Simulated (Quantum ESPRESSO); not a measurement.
# O K-edge XANES of AlBiO3 (R3c)

What does one-electron theory with a core hole give for the O K edge of AlBiO3 (R3c)?

Main program and level: Quantum ESPRESSO 7.5; X-ray absorption near-edge structure, plane-wave PAW PBEsol, one-electron final states by a Lanczos continued fraction, without spin-orbit coupling.

### Step 1. The starting structure

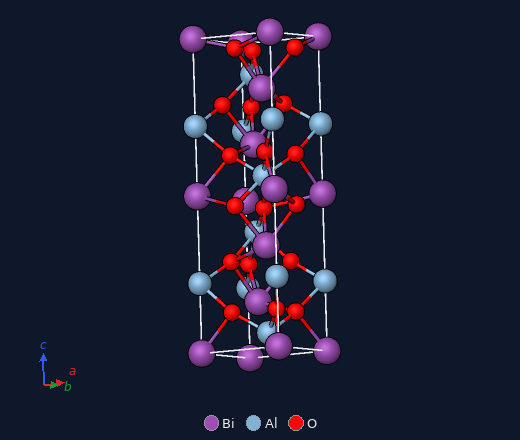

The cell as given, from a free direction (bismuth purple, aluminium light blue, oxygen red). This picture shows the conventional cell, with its axes. Bonds to atoms that aren't drawn are left out. Some periodic images of atoms are drawn too.

### Step 2. Ground state of the crystal

The ground state comes first: it tells whether the system has a gap, which decides how the excited electron is treated.

File scf.in:

```
&control
   calculation='scf', prefix='x', pseudo_dir='../pp', outdir='tmp', tprnfor=.true.
/
&system
   ibrav=0, nat=10, ntyp=4, nbnd=44
   ecutwfc=50, ecutrho=510
   occupations='smearing', smearing='mv', degauss=0.015
/
&electrons
   conv_thr=1.0e-07, electron_maxstep=120
   mixing_beta=0.5
/
ATOMIC_SPECIES
Bi 1.0 Bi.pbesol-dn-kjpaw.UPF
Al 1.0 Al.pbesol-nl-kjpaw.UPF
O3 1.0 O.pbesol-n-kjpaw.UPF
O 1.0 O.pbesol-n-kjpaw.UPF
CELL_PARAMETERS angstrom
  2.68772894 1.55176102 4.46445000
  -2.68772894 1.55176102 4.46445000
  0.00000000 -3.10352205 4.46445000
ATOMIC_POSITIONS crystal
Bi   0.50000000 0.50000000 0.50000000
Bi   0.00000000 0.00000000 0.00000000
Al   0.27780000 0.27780000 0.27780000
Al   0.77780000 0.77780000 0.77780000
O3   0.06460000 0.55180000 0.00930000
O    0.55180000 0.00930000 0.06460000
O    0.00930000 0.06460000 0.55180000
O    0.50930000 0.05180000 0.56460000
O    0.56460000 0.50930000 0.05180000
O    0.05180000 0.56460000 0.50930000
K_POINTS automatic
6 6 6 0 0 0
```

File Bi.pbesol-dn-kjpaw.ld1.in:

```
&input
   title='Bi', zed=83., rel=1, iswitch=3, dft='PBESOL',
   config='[Xe] 4f14 6s2 6p3 5d10'
/
&inputp
   file_pseudopw='Bi.pbesol-dn-kjpaw.UPF', author='',
   lpaw=.true.,
   pseudotype=3,
   lloc=-1,
   rcloc=2.1,
   which_augfun='PSQ',
   rmatch_augfun_nc=.true.,
   nlcc=.true.,
   new_core_ps=.true.,
   rcore=1.6,
   tm=.true.,
   lgipaw_reconstruction=.true., use_paw_as_gipaw=.true.
/
6
6S  1  0  2.00  0.00  1.70  2.00  0.0
6S  1  0  0.00  4.00  1.70  2.00  0.0
6P  2  1  3.00  0.00  2.20  2.40  0.0
6P  2  1  0.00  6.00  2.20  2.40  0.0
5D  3  2 10.00  0.00  0.90  1.60  0.0
5D  3  2  0.00  6.00  0.90  1.60  0.0
```

File Al.pbesol-nl-kjpaw.ld1.in:

```
&input
   title='Al', zed=13., rel=1, iswitch=3, dft='PBESOL',
   config='[Ne] 3s2 3p1 3d-1'
/
&inputp
   file_pseudopw='Al.pbesol-nl-kjpaw.UPF', author='',
   lpaw=.true.,
   pseudotype=3,
   lloc=2,
   which_augfun='PSQ',
   rmatch_augfun_nc=.true.,
   nlcc=.true.,
   new_core_ps=.true.,
   rcore=1.8,
   tm=.true.,
   lgipaw_reconstruction=.true., use_paw_as_gipaw=.true.
/
5
3S  1  0  2.00  0.00  1.50  1.90  0.0
3S  1  0  0.00  6.00  1.50  1.90  0.0
3P  2  1  1.00  0.00  1.50  1.90  0.0
3P  2  1  0.00  3.50  1.50  1.90  0.0
3D  3  2  0.00  1.00  1.90  1.90  0.0
```

File O.pbesol-n-kjpaw.ld1.in:

```
&input
   title='O', zed=8., rel=1, iswitch=3, dft='PBESOL',
   config='[He] 2s2 2p4'
/
&inputp
   file_pseudopw='O.pbesol-n-kjpaw.UPF', author='',
   lpaw=.true.,
   pseudotype=3,
   lloc=-1,
   rcloc=1.1,
   which_augfun='PSQ',
   rmatch_augfun_nc=.true.,
   nlcc=.true.,
   new_core_ps=.true.,
   rcore=0.7,
   tm=.true.,
   lgipaw_reconstruction=.true., use_paw_as_gipaw=.true.
/
4
2S  1  0  2.00  0.00  1.00  1.30  0.0
2S  1  0  0.00  1.00  1.00  1.30  0.0
2P  2  1  4.00  0.00  0.90  1.35  0.0
2P  2  1  0.00  0.05  0.90  1.35  0.0
```

Command:

```console
> OMP_NUM_THREADS=1 mpirun --oversubscribe --bind-to none -np 4 pw.x -nk 4 -in scf.in > scf.out
```

What it wrote:

```text
     [... banner and references ...]
G-vector sticks info
     --------------------

     Using Slab Decomposition

     bravais-lattice index     =            0
     lattice parameter (alat)  =      10.2748  a.u.
     unit-cell volume          =     753.9215 (a.u.)^3
     number of atoms/cell      =           10
     number of atomic types    =            4
     number of electrons       =        72.00
     number of Kohn-Sham states=           44
     kinetic-energy cutoff     =      50.0000  Ry
     charge density cutoff     =     510.0000  Ry
     scf convergence threshold =      1.0E-07
     mixing beta               =       0.5000
     number of iterations used =            8  plain     mixing
     Exchange-correlation= SLA  PW   PSX  PSC
                           (   1   4  10   8   0   0   0)

     celldm(1)=  10.274822  celldm(2)=   0.000000  celldm(3)=   0.000000
     celldm(4)=   0.000000  celldm(5)=   0.000000  celldm(6)=   0.000000

     crystal axes: (cart. coord. in units of alat)
               a(1) = (   0.494322   0.285397   0.821093 )
               a(2) = (  -0.494322   0.285397   0.821093 )
               a(3) = (   0.000000  -0.570794   0.821093 )

     reciprocal axes: (cart. coord. in units 2 pi/alat)
               b(1) = (  1.011486  0.583982  0.405963 )
               b(2) = ( -1.011486  0.583982  0.405963 )
               b(3) = ( -0.000000 -1.167964  0.405963 )

     PseudoPot. #1 for Bi:     Pseudo is Projector augmented-wave + core cor, Zval = 15.0

     PseudoPot. #2 for Al:     Pseudo is Projector augmented-wave + core cor, Zval =  3.0

     ../pp/O.pbesol-n-kjpaw.UPF
     Pseudo is Projector augmented-wave + core cor, Zval =  6.0
     Shape of augmentation charge: PSQ
     Using radial grid of 1095 points,  4 beta functions with:
                l(1) =   0
                l(2) =   0
                l(3) =   1
                l(4) =   1
     Q(r) pseudized with 0 coefficients

     ../pp/O.pbesol-n-kjpaw.UPF
     Pseudo is Projector augmented-wave + core cor, Zval =  6.0
     Shape of augmentation charge: PSQ
     Using radial grid of 1095 points,  4 beta functions with:
                l(1) =   0
                l(2) =   0
                l(3) =   1
                l(4) =   1
     Q(r) pseudized with 0 coefficients

     atomic species   valence    mass     pseudopotential
     Bi               15.00     1.00000     Bi( 1.00)
     Al                3.00     1.00000     Al( 1.00)
     O3                6.00     1.00000     O ( 1.00)
     O                 6.00     1.00000     O ( 1.00)

     No symmetry found

   Cartesian axes

     site n.     atom                  positions (alat units)
         1        Bi     tau(   1) = (   0.0000000  -0.0000000   1.2316400  )
         2        Bi     tau(   2) = (   0.0000000   0.0000000   0.0000000  )
         3        Al     tau(   3) = (   0.0000000  -0.0000000   0.6842992  )
         4        Al     tau(   4) = (   0.0000000  -0.0000000   1.9159391  )
         5        O3     tau(   5) = (  -0.2408337   0.1706103   0.5137581  )
         6        O      tau(   6) = (   0.2681697   0.1232630   0.5137581  )
         7        O      tau(   7) = (  -0.0273360  -0.2938733   0.5137581  )
         8        O      tau(   8) = (   0.2261524  -0.1621340   0.9243047  )
         9        O      tau(   9) = (   0.0273360   0.2769207   0.9243047  )
        10        O      tau(  10) = (  -0.2534884  -0.1147867   0.9243047  )

     number of k points=   112  Marzari-Vanderbilt smearing, width (Ry)=  0.0150

     Number of k-points >= 100: set verbosity='high' to print them.

     Dense  grid:   146671 G-vectors     FFT dimensions: (  75,  75,  75)

     Smooth grid:    36067 G-vectors     FFT dimensions: (  48,  48,  48)

     Initial potential from superposition of free atoms

     starting charge      71.9941, renormalised to      72.0000
     Starting wfcs are   50 randomized atomic wfcs
     Checking if some PAW data can be deallocated...

     per-process dynamical memory:   178.1 Mb

     Self-consistent Calculation

     iteration #  1     ecut=    50.00 Ry     beta= 0.50
     Davidson diagonalization with overlap
     ethr =  1.00E-02,  avg # of iterations =  2.0

     total energy              =   -2113.12110069 Ry
     estimated scf accuracy    <       3.35466123 Ry

     iteration #  2     ecut=    50.00 Ry     beta= 0.50
     Davidson diagonalization with overlap
     ethr =  4.66E-03,  avg # of iterations =  3.7

     total energy              =   -2114.54511606 Ry
     estimated scf accuracy    <       0.82610904 Ry

     iteration #  3     ecut=    50.00 Ry     beta= 0.50
     Davidson diagonalization with overlap
     ethr =  1.15E-03,  avg # of iterations =  2.0

     total energy              =   -2114.70407026 Ry
     estimated scf accuracy    <       0.08359252 Ry

     iteration #  4     ecut=    50.00 Ry     beta= 0.50
     Davidson diagonalization with overlap
     ethr =  1.16E-04,  avg # of iterations =  7.2

     total energy              =   -2114.74347465 Ry
     estimated scf accuracy    <       0.01105485 Ry

     iteration #  5     ecut=    50.00 Ry     beta= 0.50
     Davidson diagonalization with overlap
     ethr =  1.54E-05,  avg # of iterations =  5.4

     total energy              =   -2114.74868292 Ry
     estimated scf accuracy    <       0.00057069 Ry

[...]
total energy              =   -2114.74882561 Ry
[...]
iteration # 12     ecut=    50.00 Ry     beta= 0.50
     Davidson diagonalization with overlap
     ethr =  1.03E-09,  avg # of iterations =  3.0

     total energy              =   -2114.74882551 Ry
     estimated scf accuracy    <       0.00000048 Ry

     iteration # 13     ecut=    50.00 Ry     beta= 0.50
     Davidson diagonalization with overlap
     ethr =  6.71E-10,  avg # of iterations =  4.0

     total energy              =   -2114.74882577 Ry
     estimated scf accuracy    <       0.00000012 Ry

     iteration # 14     ecut=    50.00 Ry     beta= 0.50
     Davidson diagonalization with overlap
     ethr =  1.63E-10,  avg # of iterations =  1.5

     End of self-consistent calculation

     Number of k-points >= 100: set verbosity='high' to print the bands.

     the Fermi energy is    12.0775 ev

!    total energy              =   -2114.74882575 Ry
     total all-electron energy =    -87971.123446 Ry
     estimated scf accuracy    <       0.00000003 Ry
     smearing contrib. (-TS)   =      -0.00000000 Ry
     internal energy E=F+TS    =   -2114.74882575 Ry

     The total energy is F=E-TS. E is the sum of the following terms:
     one-electron contribution =     -85.91037206 Ry
     hartree contribution      =     103.69187707 Ry
     xc contribution           =    -114.69439626 Ry
     ewald contribution        =    -404.39186995 Ry
     one-center paw contrib.   =   -1613.44406455 Ry

     convergence has been achieved in  14 iterations

     Forces acting on atoms (cartesian axes, Ry/au):

     atom    1 type  1   force =    -0.00000038   -0.00000232    0.02024165
     atom    2 type  1   force =     0.00000094    0.00000087    0.02023679
     atom    3 type  2   force =     0.00000024   -0.00000016    0.01075817
     atom    4 type  2   force =    -0.00000014    0.00000000    0.01075802
     atom    5 type  3   force =    -0.00466907    0.00492092   -0.01033165
     atom    6 type  4   force =     0.00659687    0.00158436   -0.01033246
     atom    7 type  4   force =    -0.00192597   -0.00650460   -0.01033166
     atom    8 type  4   force =    -0.00659824    0.00158304   -0.01033315
     atom    9 type  4   force =     0.00192557   -0.00650255   -0.01033316
     atom   10 type  4   force =     0.00467018    0.00492043   -0.01033255

     Total force =     0.044355     Total SCF correction =     0.000115

     XML data file, charge density, pseudopotentials, collected wavefunctions

=------------------------------------------------------------------------------=
   JOB DONE.
=------------------------------------------------------------------------------=
```

Wall time 1.9 min (4 MPI ranks of Intel Xeon 6975P-C (Granite Rapids), shared host); peak memory 0.32 GiB; 7.4 min of CPU time.

Absorbing atoms carry a label of their own (element plus a letter or digit), as the spectrum program needs them as separate species.

The mesh shows a gap of 2.84 eV, so the hole is first treated in a charged cell, without the excited electron.

### Step 3. Spectrum without a core hole, O atom 5

Without a hole the spectrum is the empty density of states of the right symmetry on the absorber, weighted by matrix elements. It needs only the small cell and serves as the baseline.

The absorber has 1 Al at 1.85 Å, 1 Al at 2.00 Å and 1 Bi at 2.25 Å (distorted T-shaped, site symmetry 1).

File xspectra.in:

```
&input_xspectra
   calculation='xanes_dipole', edge='K'
   prefix='x', outdir='tmp', xiabs=3, xe0=11.9197
   xonly_plot=.false., x_save_file='xanes.sav'
   xniter=3000, xcheck_conv=20, xerror=0.005
   xcoordcrys=.false., xepsilon(1)=1, xepsilon(2)=0, xepsilon(3)=0
/
&plot
   xnepoint=413, xemin=-10, xemax=45, terminator=.true., cut_occ_states=.true.
   xgamma=0.4
/
&pseudos
   filecore='../O.wfc'
/
&cut_occ
   cut_desmooth=0.1, cut_stepl=0.05, cut_stepu=0.05, cut_ierror=1e-5
/
5 5 5 0 0 0
```

Command:

```console
> OMP_NUM_THREADS=1 mpirun --oversubscribe --bind-to none -np 4 xspectra.x -nk 4 -in xspectra.in > xspectra.out
```

What it wrote:

```text
     [... banner and references ...]
Reading input_file

     calculation: xanes_dipole

     xepsilon  [cartesian coordinates]:   1.000000   0.000000   0.000000

     xonly_plot: FALSE
        => complete calculation: Lanczos + spectrum plot

     filecore (core-wavefunction file): ../O.wfc

     main plot parameters:
        cut_occ_states: TRUE
        gamma_mode:  constant
        -> using xgamma [eV]:  0.40
        xemin [eV]: -10.00
        xemax [eV]:  45.00
        xnepoint:  413
        xe0 [eV]:  11.919700 (energy zero read in input file)

[...]
Results of STEP 1 successfully written in x_save_file
     x_save_file name:
     ->  xanes.sav
     x_save_file version:  2

     ... End STEP 1 ...

     ... Begin STEP 2 ...

     The spectrum is calculated using the following parameters:
        xe0 [eV]:   11.9197
        the occupied states are elimintate from the spectrum
        xemin [eV]: -10.00
        xemax [eV]:  45.00
        xnepoint:  413
        constant broadening parameter [eV]:    0.400
        Core level energy [eV]:  -543.1
         (from electron binding energy of neutral atoms in X-ray data booklet)

     Cross-section successfully written in xanes.dat

     ... End STEP 2 ...

                                END JOB XSpectra
```

The job ended after 1.9 min (4 MPI ranks; peak memory 0.22 GiB; 7.5 min of CPU time).

The O K spectrum, O atom 5, no core hole (energy from the lowest empty level; intensity scaled to a mean of 1 over the first 20 eV; the points at xe0, where the cut of filled states can leave a spike, are interpolated; polarised curves are means over the symmetry-equivalent atoms):

```
E (eV)  isotropic  ε ⊥ c  ε ∥ c
  -2.0       0.05   0.05   0.05
  -0.5       0.10   0.10   0.11
   1.0       0.58   0.56   0.61
   2.5       1.60   1.60   1.60
   4.0       1.13   0.99   1.42
   5.5       0.39   0.36   0.46
   7.0       0.65   0.62   0.71
   8.5       0.91   0.86   0.99
  10.0       2.08   2.02   2.20
  11.5       1.69   1.72   1.64
  13.0       1.37   1.40   1.32
  14.5       0.71   0.74   0.65
  16.0       0.64   0.67   0.58
  17.5       0.63   0.66   0.56
  19.0       0.68   0.74   0.56
  20.5       0.73   0.75   0.68
  22.0       0.62   0.65   0.56
  23.5       0.64   0.66   0.60
  25.0       0.71   0.72   0.70
  26.5       0.59   0.53   0.69
  28.0       0.60   0.58   0.64
  29.5       0.74   0.69   0.84
  31.0       0.67   0.63   0.74
```

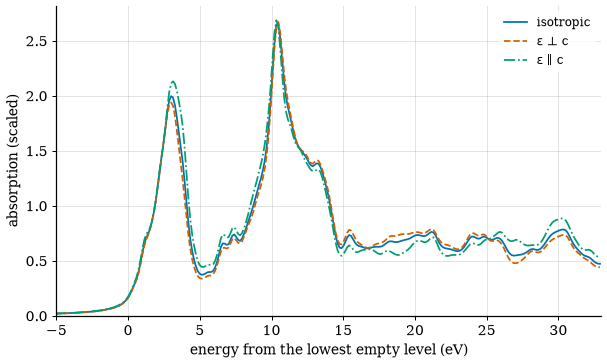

The O K edge, O atom 5, no core hole: main maxima at 3.0, 10.5 and 21.2 eV.

Main maxima below 24 eV (height): 3.0 eV (2.00), 7.4 eV (0.74), 10.5 eV (2.66), 15.4 eV (0.74) and 21.2 eV (0.76). A K edge sees empty p states on the absorber.

### Step 4. Another broadening

The final state's lifetime shortens with energy, so measured features broaden above the edge; the saved Lanczos coefficients are redrawn with a width that grows.

File xspectra_plot.in:

```
&input_xspectra
   calculation='xanes_dipole', edge='K'
   prefix='x', outdir='tmp', xiabs=3, xe0=11.9197
   xonly_plot=.true., x_save_file='xanes.sav'
   xniter=3000, xcheck_conv=20, xerror=0.005
   xcoordcrys=.false., xepsilon(1)=1, xepsilon(2)=0, xepsilon(3)=0
/
&plot
   xnepoint=413, xemin=-10, xemax=45, terminator=.true., cut_occ_states=.true.
   gamma_mode='variable', gamma_energy(1)=4, gamma_energy(2)=25, gamma_value(1)=0.3, gamma_value(2)=2.5
/
&pseudos
   filecore='../O.wfc'
/
&cut_occ
   cut_desmooth=0.1, cut_stepl=0.05, cut_stepu=0.05, cut_ierror=1e-5
/
5 5 5 0 0 0
```

Command:

```console
> OMP_NUM_THREADS=1 xspectra.x -in xspectra_plot.in > xspectra_plot.out
```

What it wrote:

```text
     [... banner and references ...]
Reading input_file
     -------------------------------------------------------------------------

     calculation: xanes_dipole

     xonly_plot: TRUE
        => only the spectrum plot

     main plot parameters:
        cut_occ_states: TRUE
        gamma_mode:  variable
        -> first, constant up to point ( 4.00, 0.30) [eV]
        -> then, linear up to point (25.00, 2.50) [eV]
        -> finally, constant up to xemax
        xemin [eV]: -10.00
        xemax [eV]:  45.00
        xnepoint:  413
[...]
xemin [eV]: -10.00
        xemax [eV]:  45.00
        xnepoint:  413
        energy-dependent broadening parameter:
         -> first, constant up to point ( 4.00, 0.30) [eV]
         -> then, linear up to point (25.00, 2.50) [eV]
         -> finally, constant up to xemax
        Core level energy [eV]:  -543.1
         (from electron binding energy of neutral atoms in X-ray data booklet)

     Cross-section successfully written in xanes.dat

     -------------------------------------------------------------------------
                                END JOB XSpectra
     -------------------------------------------------------------------------
[key lines of the parts left out:]
Fermi level [eV]:  10.4986
```

Wall time 5.5 s (1 MPI rank); peak memory 0.05 GiB.

With a Lorentzian half width 0.3 eV up to 4 eV, rising linearly to 2.5 eV at 25 eV (counted from xe0, 1.4 eV below the zero used here), the maxima are 3.0 eV (2.15) and 10.5 eV (1.77).

### Step 5. Cell without a hole, the energy reference

The photon energy needs a difference of total energies, so the cell and mesh of the coming hole run are first run without a hole.

File scf.in:

```
&control
   calculation='scf', prefix='x', pseudo_dir='../pp', outdir='tmp', tprnfor=.true.
/
&system
   ibrav=0, nat=10, ntyp=3, nbnd=40
   ecutwfc=50, ecutrho=510
   occupations='fixed'
/
&electrons
   conv_thr=1.0e-07, electron_maxstep=120
   mixing_beta=0.5
/
ATOMIC_SPECIES
Bi 1.0 Bi.pbesol-dn-kjpaw.UPF
Al 1.0 Al.pbesol-nl-kjpaw.UPF
O 1.0 O.pbesol-n-kjpaw.UPF
CELL_PARAMETERS angstrom
  -5.37545787 0.00000000 0.00000000
  2.68772894 -4.65528307 0.00000000
  2.68772894 1.55176102 4.46445000
ATOMIC_POSITIONS crystal
Bi   0.00000000 0.50000000 0.50000000
Bi   0.00000000 0.00000000 0.00000000
Al   0.55560000 0.27780000 0.83340000
Al   0.55560000 0.77780000 0.33340000
O    0.56110000 0.00930000 0.62570000
O    0.07390000 0.06460000 0.62570000
O    0.61640000 0.55180000 0.62570000
O    0.61640000 0.56460000 0.12570000
O    0.56110000 0.05180000 0.12570000
O    0.07390000 0.50930000 0.12570000
K_POINTS automatic
5 5 5 0 0 0
```

Command:

```console
> OMP_NUM_THREADS=1 mpirun --oversubscribe --bind-to none -np 4 pw.x -nk 4 -in scf.in > scf.out
```

What it wrote:

```text
     [... banner and references ...]
[banner, memory and clock lines left out]
using ibrav=0 with symmetry is DISCOURAGED, use correct ibrav instead

     G-vector sticks info

     bravais-lattice index     =            0
     lattice parameter (alat)  =      10.1581  a.u.
     unit-cell volume          =     753.9215 (a.u.)^3
     number of atoms/cell      =           10
     number of atomic types    =            3
     number of electrons       =        72.00
[...]
Forces acting on atoms (cartesian axes, Ry/au):

     atom    1 type  1   force =     0.00000000    0.00000000    0.02028192
     atom    2 type  1   force =     0.00000000   -0.00000000    0.02028192
     atom    3 type  2   force =     0.00000000    0.00000000    0.01074985
[...]
atom    9 type  3   force =     0.00192497   -0.00651807   -0.01034392
     atom   10 type  3   force =     0.00468233    0.00492611   -0.01034392

     Total force =     0.044418     Total SCF correction =     0.000068

     XML data file, charge density, pseudopotentials, collected wavefunctions
[key lines of the parts left out:]
!    total energy              =   -2114.74883007 Ry
convergence has been achieved in  12 iterations
```

Elapsed: 28 s, on 4 MPI ranks; peak memory 0.26 GiB; 1.8 min of CPU time.

Reference energy: -1196908.109 eV with the cores included.

[end of part 1 of 4]

[Banner, clock and machine lines of the logs are left out without a mark of their own.]

[Logs are printed without paths, hosts, clocks, repeated set-up lines and the standing remarks that a program may print on its own settings, such as how far it seeks lower states.]

[Hosts, paths, dates, database ids (printed as entryN), source tags and the programs' standing remarks are cut or masked in the printed files.]

[Lists of maxima count a maximum above −3 eV only where it reaches 4 % of the highest in the window and stands out from its surroundings by 2 % of it (1.5 % where it reaches 55 %); shoulders and weaker maxima are passed over, and of the rest the first, up to two pre-edge ones and the few strongest are named.]
